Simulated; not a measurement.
# C: convergence and level of theory in optics, part 2 of 2

Settings are changed, step by step, from a base run on C.

DFT, PBE, plane-wave PAW, default files, scalar-relativistic, independent-particle optical response without local fields.

So far. Step 4 (Hybrid HSE06): Against “base functional on a coarse mesh, 11×11×11”: ε∞ goes from 5.95 to 5.14 and the least direct gap goes from 5.59 to 6.98 eV, at 324 times that run's time. Step 5 (Functional LDA): ε∞ goes from 5.96 to 5.99, the least direct gap goes from 5.59 to 5.54 eV, the onset goes from 5.59 to 5.54 eV and the main peak stays at 11.1 eV, at about the same cost.

In doubt: masses and optical values from hybrid runs of this build are listed as unsure, which bears on optical spectra.

## Step 6: Functional r2SCAN (continued)

Level of this step: DFT, r2SCAN, plane-wave PAW, default files, scalar-relativistic, independent-particle optical response without local fields.

The Im ε has structure finer than the step of the table below, so its rows give means over 2 eV, whole bins alone (the curve runs from 0 to 20 eV). Peaks (eV: height): base run 11.2: 31.2; functional r2SCAN 11.8: 30.1.

The runs together. Table of Im ε by photon energy; means over each step:

| photon energy (eV) | base run | functional r2SCAN |
| --- | --- | --- |
| 4 | 0 | 0 |
| 6 | 1.56 | 1.05 |
| 8 | 4.05 | 3.47 |
| 10 | 9.05 | 6.18 |
| 12 | 14.7 | 16.1 |
| 14 | 5.65 | 6.51 |
| 16 | 3.36 | 3.98 |
| 18 | 1.83 | 2.25 |

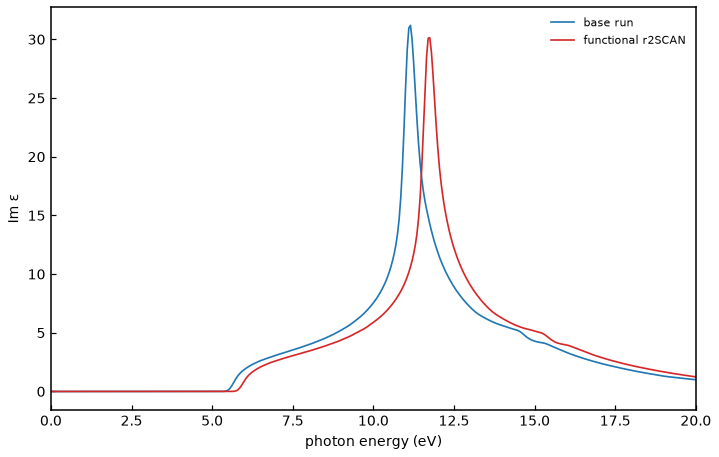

Im ε, plotted against photon energy.

ε∞ goes from 5.96 to 5.72, the least direct gap goes from 5.59 to 5.88 eV, the onset goes from 5.59 to 5.88 eV and the main peak goes from 11.1 to 11.7 eV, at 1.3 times the base run's time.

## Step 7: Static response with local fields, r2SCAN

A static field by perturbation theory: the induced potential is included, and the Born charges come with it.

This step: DFT, r2SCAN, plane-wave PAW, default files, scalar-relativistic, static field response by perturbation theory with local fields.

input.yaml

```yaml
crystal:
  lattice:
    - [0.0, 1.78337, 1.78337]
    - [1.78337, 0.0, 1.78337]
    - [1.78337, 1.78337, 0.0]
  atoms:
    - { symbol: C, position: [0.75, 0.75, 0.75] }
    - { symbol: C, position: [0.5, 0.5, 0.5] }
kpoints:
  mp_grid: { grid: [11, 11, 11] }
scf:
  occupations: { method: fixed }
hamiltonian:
  xc: r2scan
  pseudopotentials: { kind: paw }
dielectric: {}
```

Run with:

```console
> dft run input.yaml --threads 4 --pin off --max-ram 8192MiB --backend cpu --events-out ev --progress --plain --runs-dir out
```

Numbers of over 12 decimals in the logs are rounded to 6 here.

Log:

```text
[...]
Crystal: 2 atoms, lattice volume = 11.344 Å³
Basis set: ecut = 500 eV, 283 PW (Γ), exchange–correlation on 80×80×80 points (64 copies of the dense FFT grid, shifted against one another)
Bands: 8, of which v1, the nominal top of the filled ones, is band 4 counted from 1 (3 counted from 0)
[...]
k-points: 126 of 1331 (irreducible under 8 space group operations, time reversal used)
[...]
SCF 1 converged in 7 iterations: F = -503.111044 eV  dr2 = 6.63e-12
[...]
DFPT response loops at Γ: preconditioner auto → none (the input reference at scf.mixing.eps_inf says where Resta's filter doesn't serve); β = 0.50; Broyden in place of MSR1
[...]
Bands: 5, of which v1, the nominal top of the filled ones, is band 4 counted from 1 (3 counted from 0)
k-points: 182 of 1728 (irreducible under 12 space group operations)
[...]
SCF 1 converged in 2 iterations: F = -503.110234 eV  dr2 = 7.64e-8
[...]
SCF converged after 7 iterations
Free energy (F): -503.111044 eV
[...]
Fermi energy:    13.288436 eV
[...]
ε∞ (high-frequency dielectric tensor):
[...]
solved inside a basis spanned on kpoints, on 12×12×12 k-points, its susceptibility summed on 16×16×16: ε∞ is read to err by 1.5e-2, Z* by 4.1e-3 e (field_mesh: kpoints solves on kpoints)
```

Elapsed: 6.4 s, on 4 threads of Intel Xeon Platinum 8488C (Sapphire Rapids), shared host; peak memory 0.59 GiB; 23 s of CPU time.

Numbers from this step:

| Quantity | Value |
| --- | --- |
| electronic dielectric constant ε∞, mean over x, y and z (by symmetry where fewer were run) | 5.789 |

ε∞ with local fields:

```
5.79 0.00 0.00
0.00 5.79 0.00
0.00 0.00 5.79
```

Diagonal elements. Born, by row:

| atom | Z*xx (e) | Z*yy (e) | Z*zz (e) |
| --- | --- | --- | --- |
| C1 | 0 | 0 | 0 |
| C2 | 0 | 0 | 0 |

The ε∞ with local fields is isotropic, 5.79.

## Step 8: Runs side by side

Missteps, static runs and runs along another axis are left out of this table.

Times are for 4 threads of Intel Xeon Platinum 8488C (Sapphire Rapids), shared host. The runs compared:

| no. | run | electronic dielectric constant ε∞, mean over x, y and z (by symmetry where fewer were run) | least direct gap on the mesh (eV) | time | memory (GiB) |
| --- | --- | --- | --- | --- | --- |
| 1 | spectrum | 5.958 | 5.594 | 1.5 s | 0.52 |
| 2 | base functional on a coarse mesh, 11×11×11 (k not converged) | 5.947 | 5.594 | 0.53 s | 0.37 |
| 3 | hybrid HSE06 (k not converged) | 5.142 | 6.977 | 2.9 min | 0.65 |
| 4 | functional LDA | 5.988 | 5.539 | 1.6 s | 0.54 |
| 5 | functional r2SCAN | 5.718 | 5.880 | 1.9 s | 0.57 |

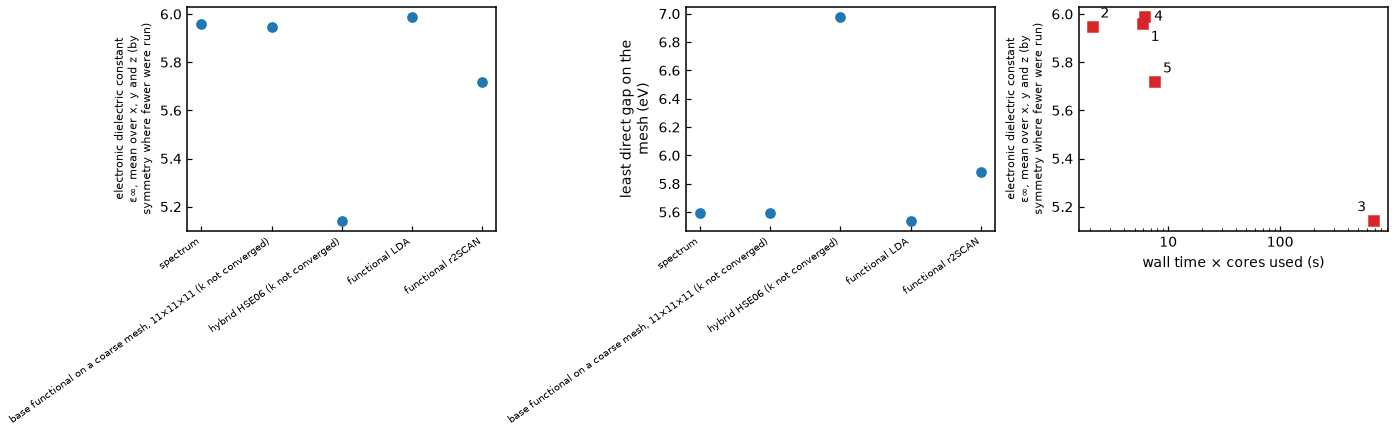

The series as plots; the last panel sets the first result against cost, with the runs numbered as in the table.

## Step 9: Outcome

| Item | Value |
| --- | --- |
| electronic dielectric constant ε∞, mean over x, y and z (by symmetry where fewer were run) (independent particles) | 5.96 |
| absorption onset, first axis (α over 10⁴ cm⁻¹, or the direct gap if that lies higher) | 5.59 eV |
| main peak of Im epsilon, first axis | 11.1 eV |
| electronic dielectric constant ε∞, mean over x, y and z (by symmetry where fewer were run) (static response with local fields, r2SCAN) | 5.79 |

**Reading.** ε∞ moves most in “hybrid HSE06, against base functional on a coarse mesh, 11×11×11” (-14 %) and “functional r2SCAN” (-4 %). It changes by under 1 % in “functional LDA”. Lines 0.15 eV wide carry a tail of absorption under the direct gap, past the threshold already at 5.49 eV. Across the runs of step 8 the electronic dielectric constant ε∞, mean over x, y and z (by symmetry where fewer were run) runs from 5.14 (hybrid HSE06 (k not converged)) to 5.99 (functional LDA), while the wall time spans a factor of 324. In the base spectrum excitons and phonon-assisted transitions are missing, and so are local fields; PBE gaps are as a rule too small, which pulls the onset down and ε∞ up. In the base run ε includes the program's bounded estimate of what the bands above those summed add.

[Logs are printed without paths, hosts, clocks, repeated set-up lines and the standing remarks that a program may print on its own settings, such as how far it seeks lower states.]

[Hosts, paths, dates, database ids (printed as entryN), source tags and the programs' standing remarks are cut or masked in the printed files.]
